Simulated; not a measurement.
## Hf$_{16}$H$_{8}$C$_{3}$O$_{33}$: geometry relaxation (part 1 of 4)

The run: geometry relaxation of Hf$_{16}$H$_{8}$C$_{3}$O$_{33}$ (slab, 60 atoms in the cell). Method and program: DFT PBE+D3(BJ), scalar-relativistic, plane waves, PAW, no spin polarisation.

The structure derives from a Materials Project entry. The input holds or restrains some coordinates. Forces given for the steps count only the free coordinates. It belongs to a series of runs on one base structure; here: 1 iPrOH a cell, inverted, over a bridge O-O site.

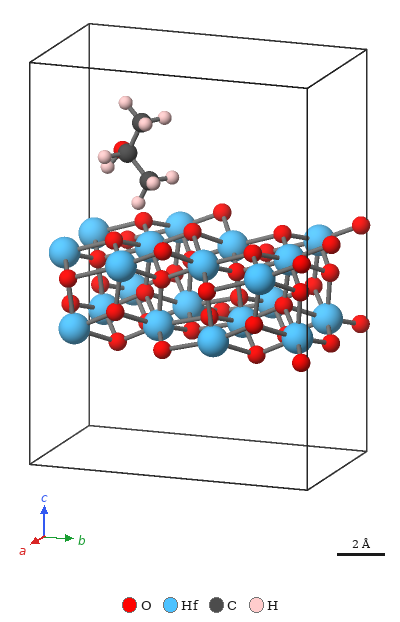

The structure as given in the input (ball-and-stick view of the cell of the calculation, with the vacuum cut short, seen slightly off an axis). An atom can appear more than once, as a periodic image.

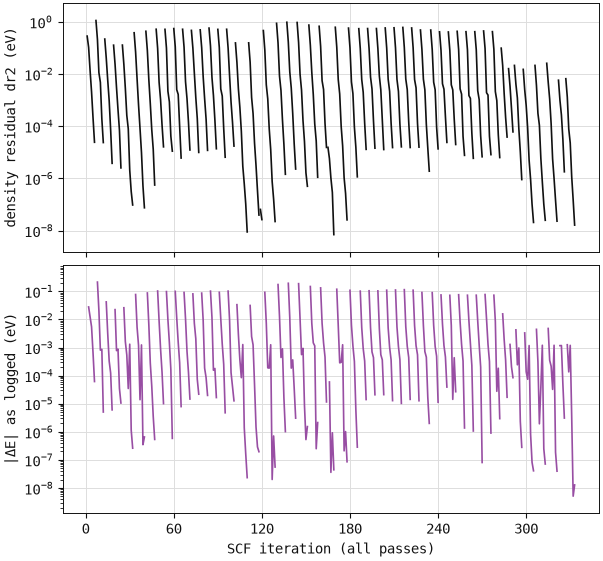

Convergence of the self-consistent field: density residual dr2 and size of the energy change against the SCF iteration. The dotted lines part the SCF passes of the relaxation: geometry steps, rejected trials and re-solves on a re-selected basis. The 52 passes take 2 to 9 iterations each, 333 in all.

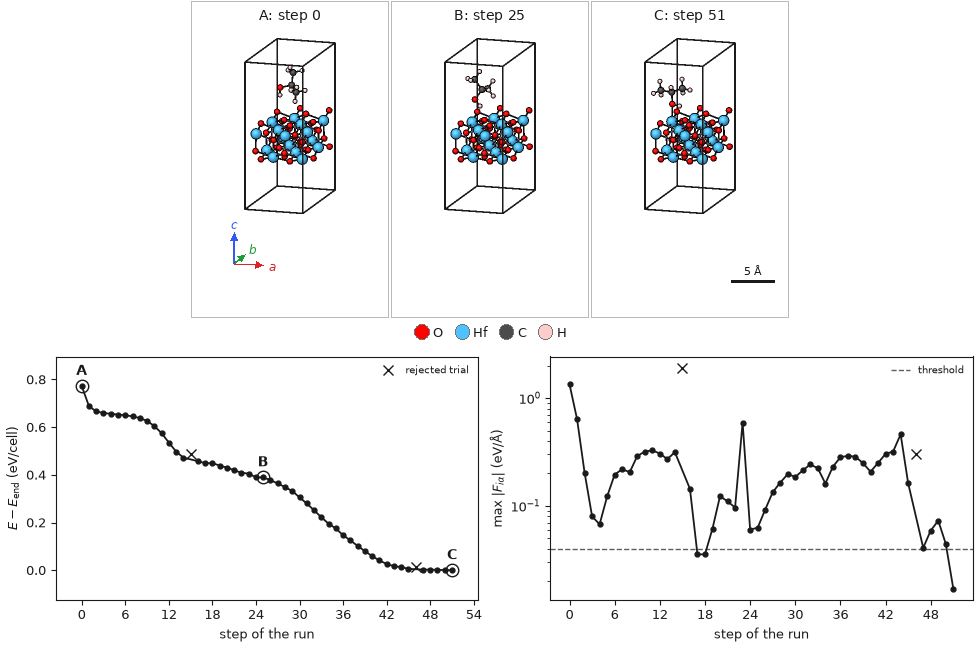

Frames of the restrained relaxation (ball-and-stick view of the cell of the calculation, with the vacuum cut short (origin shifted), seen slightly off an axis) above the curves, on which the letters mark them (the first geometry is step 0 here and step 1 in the log).

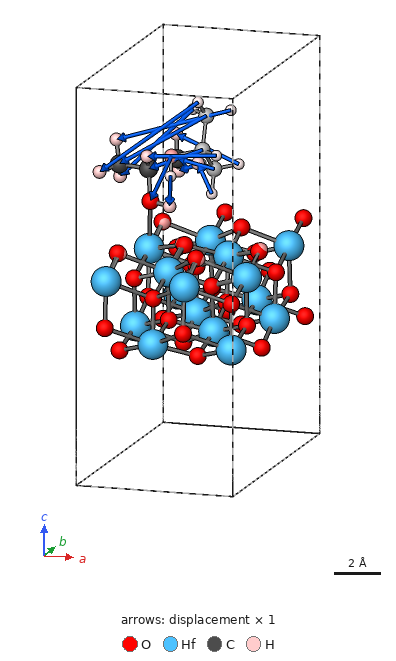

Start (faint) and end (solid) with the displacements as blue arrows, at true length (ball-and-stick view of the cell of the calculation, with the vacuum cut short (origin shifted), seen slightly off an axis). The atom that moves furthest is H58 (5.61 Å). By element the largest moves are H 5.61 Å, C 4.64 Å, O 2.39 Å, Hf 0.09 Å. The lattice vectors keep their values. Among the contacts that change: Hf39–O52 4.721 → 2.376 Å, Hf39–O44 2.144 → 2.302 Å, Hf36–O48 2.341 → 2.486 Å, Hf34–O46 2.341 → 2.481 Å. New bonds form: Hf39–O52 (4.72 → 2.38 Å). Among the angles that change: Hf34–O42–Hf37 110.8° → 116.6°, C50–O52–H60 106.8° → 112.6°, O52–C50–H56 110.0° → 106.0°. After 51 geometry steps the energy has fallen by 0.773 eV per cell of the calculation. The largest force component goes from 1.3 to 0.017 eV/Å. The line search rejected the trial steps at points 15, 46 (counted from 0) and went back. (Atoms are counted from 1 in the order of the input.)

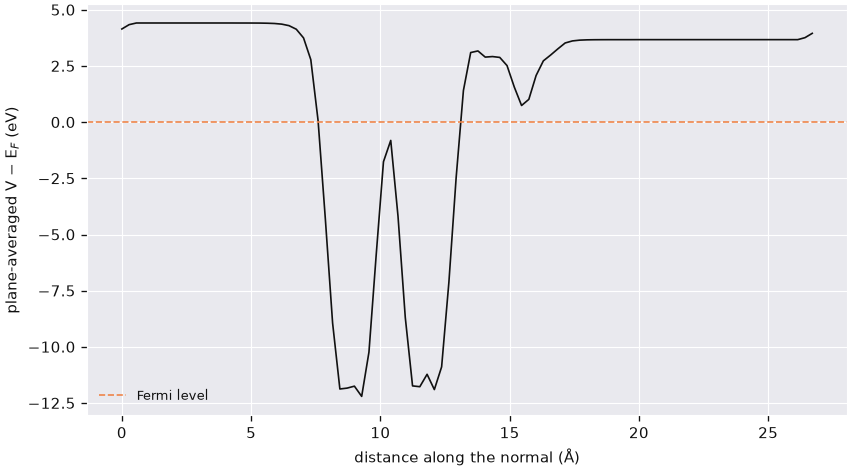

Plane average of the electrostatic potential energy of an electron across the cell, from the Fermi level. The vacuum level lies 3.67 eV above the Fermi level on the upper side and 4.41 eV on the lower.

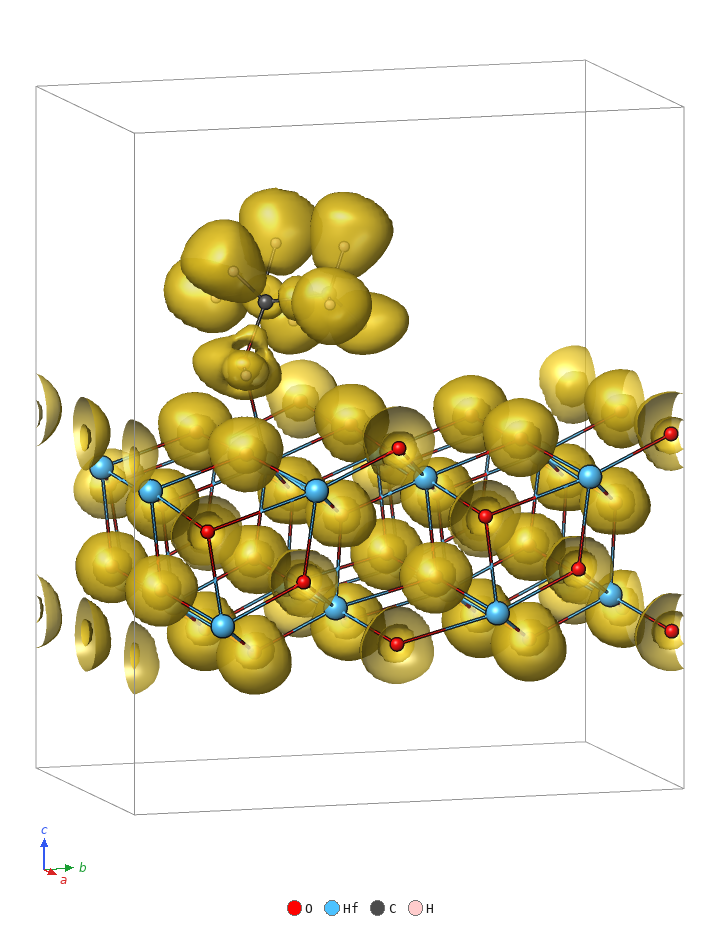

Isosurface of the electron localisation function at 0.75 (yellow), seen slightly off an axis. Core shells and regions of very low density are left out. Sticks mark near contacts. Along the contacts the grid gives the following. C–H (1.10 Å): the ELF climbs to about 1 towards the hydrogen (a covalent bond by its length). The fields are those of the smooth PAW valence density.

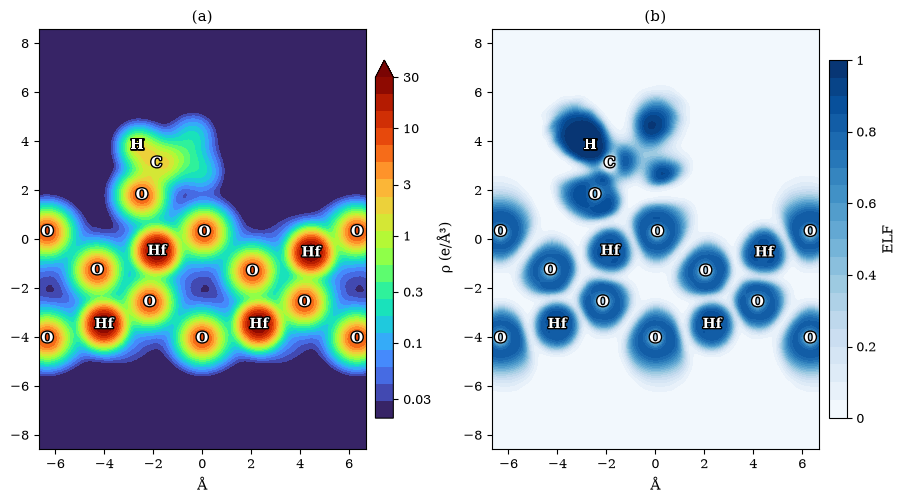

(a) valence charge density (pseudo); (b) electron localisation function on the (100) plane of the calculation cell, a cut from vacuum to vacuum. The section cuts through O, Hf, C and H sites. Hf–O (2.05 Å): the density is about 0.86 e/Å³ at the midpoint; the ELF peaks at about 0.85 in the valence shell of O, 0.6 Å from its nucleus, and drops to about 0.20 between the two atoms. Hf–O (2.07 Å): ρ at the midpoint is about 0.82 e/Å³; the ELF peaks at about 0.85 in the valence shell of O, 0.6 Å from its nucleus, and drops to about 0.20 between the two atoms. Hf–O (2.12 Å): the density is about 0.71 e/Å³ at the midpoint; the ELF peaks at about 0.85 in the valence shell of O, 0.6 Å from its nucleus, and drops to about 0.20 between the two atoms. The density dies away to nearly zero in the vacuum. The strong features right at Hf lie inside the PAW spheres (semicore, d or f shells) and say nothing about bonding.

The input that produced these results follows, with the program's output.

Input file
```yaml
crystal:
  lattice:
    - [7.1747300943, 0.0, 0.0]
    - [0.0, 12.6548394801, 0.0]
    - [0.0, 0.0, 26.9848884601]
  atoms:
    - { symbol: O, position: [0.25, 0.2633731786, 0.2964622223] }
    - { symbol: O, position: [0.25, 0.7633731786, 0.2964622223] }
    - { symbol: O, position: [0.75, 0.2633731786, 0.2964622223] }
    - { symbol: O, position: [0.75, 0.7633731786, 0.2964622223] }
    - { symbol: O, position: [0.0, 0.4777056752, 0.3079745471] }
    - { symbol: O, position: [0.0, 0.9777056752, 0.3079745471] }
    - { symbol: O, position: [0.5, 0.4777056752, 0.3079745471] }
    - { symbol: O, position: [0.5, 0.9777056752, 0.3079745471] }
    - { symbol: Hf, position: [0.25, 0.4107192359, 0.3295956188] }
    - { symbol: Hf, position: [0.25, 0.9107192359, 0.3295956188] }
    - { symbol: Hf, position: [0.75, 0.4107192359, 0.3295956188] }
    - { symbol: Hf, position: [0.75, 0.9107192359, 0.3295956188] }
    - { symbol: Hf, position: [0.0, 0.1607192359, 0.3295956188] }
    - { symbol: Hf, position: [0.0, 0.6607192359, 0.3295956188] }
    - { symbol: Hf, position: [0.5, 0.1607192359, 0.3295956188] }
    - { symbol: Hf, position: [0.5, 0.6607192359, 0.3295956188] }
    - { symbol: O, position: [0.25, 0.5937327965, 0.3512166906] }
    - { symbol: O, position: [0.25, 0.0937327965, 0.3512166906] }
    - { symbol: O, position: [0.75, 0.5937327965, 0.3512166906] }
    - { symbol: O, position: [0.75, 0.0937327965, 0.3512166906] }
    - { symbol: O, position: [0.0, 0.3080652932, 0.3627290153] }
    - { symbol: O, position: [0.0, 0.8080652932, 0.3627290153] }
    - { symbol: O, position: [0.5, 0.3080652932, 0.3627290153] }
    - { symbol: O, position: [0.5, 0.8080652932, 0.3627290153] }
    - { symbol: O, position: [0.25, 0.4217260626, 0.4049874507] }
    - { symbol: O, position: [0.25, 0.9217260626, 0.4049874507] }
    - { symbol: O, position: [0.75, 0.4217260626, 0.4049874507] }
    - { symbol: O, position: [0.75, 0.9217260626, 0.4049874507] }
    - { symbol: O, position: [0.0, 0.63836251, 0.410096144] }
    - { symbol: O, position: [0.0, 0.13836251, 0.410096144] }
    - { symbol: O, position: [0.5, 0.63836251, 0.410096144] }
    - { symbol: O, position: [0.5, 0.13836251, 0.410096144] }
    - { symbol: Hf, position: [0.25, 0.5721314491, 0.4338518559] }
    - { symbol: Hf, position: [0.25, 0.0721314491, 0.4338518559] }
    - { symbol: Hf, position: [0.75, 0.5721314491, 0.4338518559] }
    - { symbol: Hf, position: [0.75, 0.0721314491, 0.4338518559] }
    - { symbol: Hf, position: [0.0, 0.3288121015, 0.4381750889] }
    - { symbol: Hf, position: [0.0, 0.8288121015, 0.4381750889] }
    - { symbol: Hf, position: [0.5, 0.3288121015, 0.4381750889] }
    - { symbol: Hf, position: [0.5, 0.8288121015, 0.4381750889] }
    - { symbol: O, position: [0.25, 0.7497395503, 0.4609498775] }
    - { symbol: O, position: [0.25, 0.2497395503, 0.4609498775] }
    - { symbol: O, position: [0.75, 0.7497395503, 0.4609498775] }
    - { symbol: O, position: [0.75, 0.2497395503, 0.4609498775] }
    - { symbol: O, position: [0.0, 0.4794682233, 0.4687913073] }
    - { symbol: O, position: [0.0, 0.9794682233, 0.4687913073] }
    - { symbol: O, position: [0.5, 0.4794682233, 0.4687913073] }
    - { symbol: O, position: [0.5, 0.9794682233, 0.4687913073] }
    - { symbol: C, position: [0.8692753295, 0.4026288105, 0.5721862131] }
    - { symbol: C, position: [0.8414272585, 0.3185019528, 0.6122641997] }
    - { symbol: C, position: [0.8377687344, 0.3689771118, 0.6636781606] }
    - { symbol: O, position: [0.6729995401, 0.2647787414, 0.6042745428] }
    - { symbol: H, position: [1.0023575379, 0.4455473846, 0.5783415099] }
    - { symbol: H, position: [0.752271286, 0.4601433419, 0.5726123775] }
    - { symbol: H, position: [0.875, 0.3646038868, 0.5351247295] }
    - { symbol: H, position: [0.9602348801, 0.2617845626, 0.6109449428] }
    - { symbol: H, position: [0.7209501446, 0.4262944137, 0.6665983135] }
    - { symbol: H, position: [0.8189014199, 0.3068369061, 0.6923089997] }
    - { symbol: H, position: [0.9711985093, 0.4106494758, 0.6710823046] }
    - { symbol: H, position: [0.6944964156, 0.2153488404, 0.5762736859] }
basis:
  ecutwfc: 420
kpoints:
  mp_grid: { grid: [2, 2, 1] }
hamiltonian:
  xc: pbe
  dispersion: d3bj
scf:
  occupations: { method: gaussian, width: 0.05 }
output:
  forces: true
  eigenvalues: true
  write_density: true
  write_potential: true
  elf: true
  volumetric_format: npy
relax:
  adjacent_minimum: "off"
  f_tol: 0.04
  max_steps: 100
  constraints:
    - { sites: [0, 1, 2, 3, 4, 5, 6, 7, 8, 9, 10, 11, 12, 13, 14, 15, 16, 17, 18, 19, 20, 21, 22, 23] }
efield:
  axis: 3
  dipole_correction: true
  ramp_width: 0.04
```

Launch command:
```bash
dft run input.yaml --threads 8 --pin off --max-ram 20480MiB --backend cpu --events-out ev --progress --plain --runs-dir out
```

Log
```
Engine: dft, aarch64-unknown-linux-gnu
Pseudopotentials: kind: paw
Pseudopotential: O, paw, valence charge 6, recommended cutoff 420 eV (normal), O.paw
Pseudopotential: Hf, paw, valence charge 26, recommended cutoff 420 eV (normal), Hf.paw
Pseudopotential: C, paw, valence charge 4, recommended cutoff 420 eV (normal), C.paw
Pseudopotential: H, paw, valence charge 1, recommended cutoff 420 eV (normal), H.paw
Functional definition: PBE
  parameter kappa = 0.804
  parameter beta = 0.06672455060314922
  exchange = pbe_x(kappa = kappa, mu = beta*pi^2/3)
  correlation = pbe_c(beta = beta)
Crystal: 60 atoms, lattice volume = 2450.095 Å³
Basis set: ecut = 420 eV, 47791 PW (Γ), exchange–correlation on 96×180×384 points (8 copies of the dense FFT grid, shifted against one another)
Bands: 381, of which v1, the nominal top of the filled ones, is band 317 counted from 1 (316 counted from 0)
Symmetry: 1 space group operations
Space group: P1 (ITA 1), of the structure as read, at distance tolerance 1.3e-4 Å
k-points: 4
Non-local potential: O, projectors of the file, l = 0: 2, l = 1: 2, l = 2: 1
Non-local potential: Hf, projectors of the file, l = 0: 3, l = 1: 2, l = 2: 2, l = 3: 3
Non-local potential: C, projectors of the file, l = 0: 2, l = 1: 2, l = 2: 1
Non-local potential: H, projectors of the file, l = 0: 2, l = 1: 1
PAW form: soft (Blöchl's): semilocal exchange-correlation on the pseudo side does not see the compensation charge
PAW one-centre angular grid: O, 110 points (default); XC on 64 Gauss nodes
PAW one-centre angular grid: Hf, 590 points (default); XC on 64 Gauss nodes
PAW one-centre angular grid: C, 110 points (default); XC on 64 Gauss nodes
PAW one-centre angular grid: H, 110 points (default); XC on 64 Gauss nodes
Initial density: superposition of atomic densities (neutral atoms: chi_scale 0, normalization atom), corrected by the library's trained network
Initial wavefunctions: pseudopotential atomic-orbital guess
Functional: x = pbe(κ = 0.804, μ = 0.2195149727645171), c = pbe(β = 0.06672455060314922)
SCF iter   1: F=—  HF=-271227.697273 eV  |F-HF|=—  |Δ(HF+E_count)|=         —  Δρ=2.82e-3  dr2=2.83e-1  ethr=1.77e-3  p=0.039 e·Å  D=2.88e-3 V/Å  ΔV_dip=-0.08 eV  dr2_dipole=1.46e-2  V_vac-E_F(+/−)=4.47/4.55 eV  ⟨swp⟩=7.2  Hψ=5716  notcnv=0  defer=63
efield: sawtooth ramp at fractional position 0.9744 (placed from the atoms, in the widest stretch of the axis that holds none; the zero of the levels goes with the place), width 0.0400; the density the first Hamiltonian is built on has a dipole p = 0.039 e·Å; the dipole correction subtracts the counter field D = 2.88e-3 V/Å, which shifts the + side's vacuum level by -0.08 eV against the − side's; the planar-averaged density in the ramp window peaks in size at 1.2e-5 e/Å³
preconditioner: auto → Resta (q_TF=auto, 2.178 Å⁻¹)  ε∞=2.2  [insulator: Δε(μ)=3.825 eV  Ē_g=17.126 eV  σ=0.050 eV  W_gap=1.00  n_scr=434 (ndim 8)  ℏωp=18.4 eV  f_vac=0.708  D(μ)=0.00/eV (n_scr^D=0)  ε∞_Penn≈2.2  vacuum switching on, ρ_ref=2.1e-2 e/Å³]
SCF iter   2: F=—  HF=-271227.725148 eV  |F-HF|=—  |Δ(HF+E_count)|=   2.79e-2  Δρ=2.28e-3  dr2=1.05e-1  ethr=4.46e-5  p=-0.145 e·Å  D=-1.07e-2 V/Å  ΔV_dip=0.29 eV  dr2_dipole=3.45e-4  V_vac-E_F(+/−)=4.59/4.30 eV  ⟨swp⟩=3.0  Hψ=2948  notcnv=0  defer=234
SCF iter   3: F=—  HF=-271227.712699 eV  |F-HF|=—  |Δ(HF+E_count)|=   1.24e-2  Δρ=7.64e-4  dr2=1.35e-2  ethr=1.66e-5  p=-0.131 e·Å  D=-9.71e-3 V/Å  ΔV_dip=0.26 eV  dr2_dipole=1.45e-4  V_vac-E_F(+/−)=4.57/4.31 eV  ⟨swp⟩=2.0  Hψ=2243  notcnv=0  defer=234
SCF iter   4: F=—  HF=-271227.718168 eV  |F-HF|=—  |Δ(HF+E_count)|=   5.47e-3  Δρ=2.96e-4  dr2=2.05e-3  ethr=2.13e-6  p=-0.150 e·Å  D=-1.11e-2 V/Å  ΔV_dip=0.30 eV  dr2_dipole=1.03e-4  V_vac-E_F(+/−)=4.56/4.27 eV  ⟨swp⟩=3.0  Hψ=2562  notcnv=0  defer=234
SCF iter   5: F=—  HF=-271227.718819 eV  |F-HF|=—  |Δ(HF+E_count)|=   6.51e-4  Δρ=1.00e-4  dr2=2.10e-4  ethr=3.23e-7  p=-0.167 e·Å  D=-1.23e-2 V/Å  ΔV_dip=0.33 eV  dr2_dipole=1.47e-6  V_vac-E_F(+/−)=4.56/4.23 eV  ⟨swp⟩=2.5  Hψ=2538  notcnv=0  defer=234
SCF iter   6: F=-271227.718891 eV  HF=-271227.718881 eV  |F-HF|=1.02e-5  |Δ(HF+E_count)|=   6.17e-5  Δρ=4.01e-5  dr2=2.41e-5  ethr=6.31e-9  p=-0.167 e·Å  D=-1.23e-2 V/Å  ΔV_dip=0.33 eV  dr2_dipole=1.47e-10  V_vac-E_F(+/−)=4.56/4.22 eV  ⟨swp⟩=22.2  Hψ=18443  notcnv=0
SCF 1 converged in 6 iterations: F = -271227.718891 eV  dr2 = 2.41e-5
  Residual-converged pass: ⟨swp⟩=1.0  Hψ=1540  notcnv=0  max |occ|·‖R‖ = 7.0e-9 eV (tolerance 1.0e-8 eV)  dr2=2.41e-5  dr2_onsite=1.48e-6  max |Δocc| = 0.0e0
  greatest PAW one-centre occupation: 0.999 electrons in one spin orbital (limit 2), on the Hf atom at site 34 (counted from 0), in its partial waves of l = 0
```

Time and hardware: the PBE+D3(BJ) relaxation behind this (60 atoms in its input) needed 57 min of wall time on 8 threads of Arm Neoverse V2, with a peak memory of 14 GiB. The host was shared with other jobs. The program was a development build.
